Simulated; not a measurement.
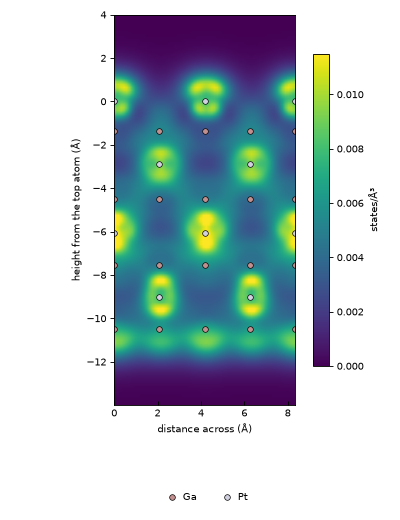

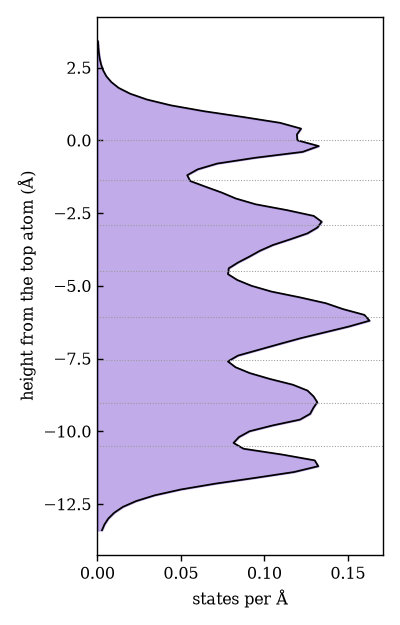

Density of all states between −0.50 and −0.25 eV (zero: the Fermi level) of Ga2Pt(100) (Fm-3m bulk, 8 atomic planes (those closer than 0.6 Å count as one), 10 Å, Pt-terminated): side view, averaged along the second cell vector, and the full density summed over planes, the part near the nuclei included (dotted lines mark the atomic planes).

The first picture shows the smooth PAW orbitals' density alone; the shares below count all of it.

Theory: DFT PBE, scalar-relativistic, plane waves, PAW. Cutoff 420 eV, 14 × 14 k-points, Gaussian smearing 0.1 eV, dipole correction. The slab is a cut without reconstruction beyond its cell, at the source's lattice constants, with its lower half held fixed and the rest relaxed. No spin polarisation. Spin–orbit coupling is left out; with Pt it can shift levels and gaps. The run couldn't confirm all of its levels under its output density. The run warns that the functional's potential is rough in the thin density of the vacuum, where the tip is; weak contrasts and barriers may feel it.

```xyz
12
Lattice="4.1797 0.0000 0.0000 0.0000 4.1797 0.0000 0.0000 0.0000 27.3442" Properties=species:S:1:pos:R:3 pbc="T T T"
Ga    2.0899    0.0000    8.5000
Ga    0.0000    2.0899    8.5000
Pt    2.0899    2.0899    9.9777
Ga    0.0000    2.0899   11.4555
Ga    2.0899    0.0000   11.4555
Pt    0.0000    0.0000   12.9332
Ga    2.0899    0.0000   14.5119
Ga    0.0000    2.0899   14.5119
Pt    2.0899    2.0899   16.0880
Ga    0.0000    2.0899   17.6339
Ga    2.0899    0.0000   17.6339
Pt    0.0000    0.0000   18.9927
```

Question: How is this energy window spread over the atomic planes?

Answer: The window holds 1.4 states per cell. Shares by plane (space cut midway between planes), top to bottom: Pt 15 %, Ga (2 atoms) 7 %, Pt 13 %, Ga (2 atoms) 10 %, Pt 16 %, Ga (2 atoms) 9 %, Pt 14 %, Ga (2 atoms) 17 %; the outer planes' shares include the vacuum, and density in a gap between layers is shared out between the planes on either side.

Of two timed runs behind this (inputs of 12 atoms), the shorter took 40 s of wall time and the longer 69 s, on 2 threads of Intel Xeon 6975P-C (Granite Rapids). Of these: PBE relaxation, 40 s. Launch command: `dft run input.yaml --threads 2 --pin off --max-ram 4423MiB --backend cpu --events-out ev --progress --plain --runs-dir out`. The hosts were shared with other jobs. The program was a development build.
